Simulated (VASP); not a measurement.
# TiB₂: electron bands, by element

TiB₂ in the hexagonal space group P6/mmm, with a = 3.029 Å and c = 3.228 Å. Computed with LDA in VASP (11 × 11 × 9 k-points). The size of the dots shows how much of each state lies on each element, as shares of the weight projected on atoms.

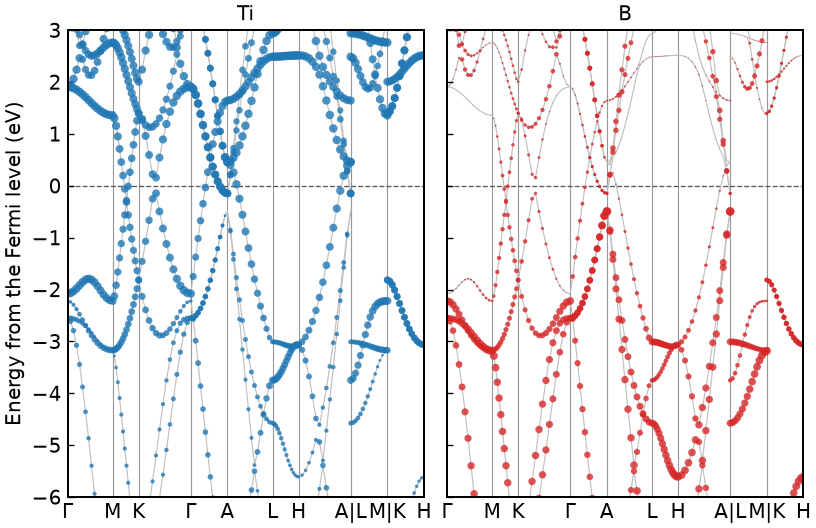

Within 0.3 eV of the Fermi level the states on these lines have 83 % of their weight on Ti and 17 % on B.

Run time: 16 s on 4 MPI ranks of Intel Xeon Platinum 8488C (Sapphire Rapids), shared host (VASP, SCF and bands, LDA, TiB2, 3 atoms, k-mesh 11×11×9, cutoff 420 eV).
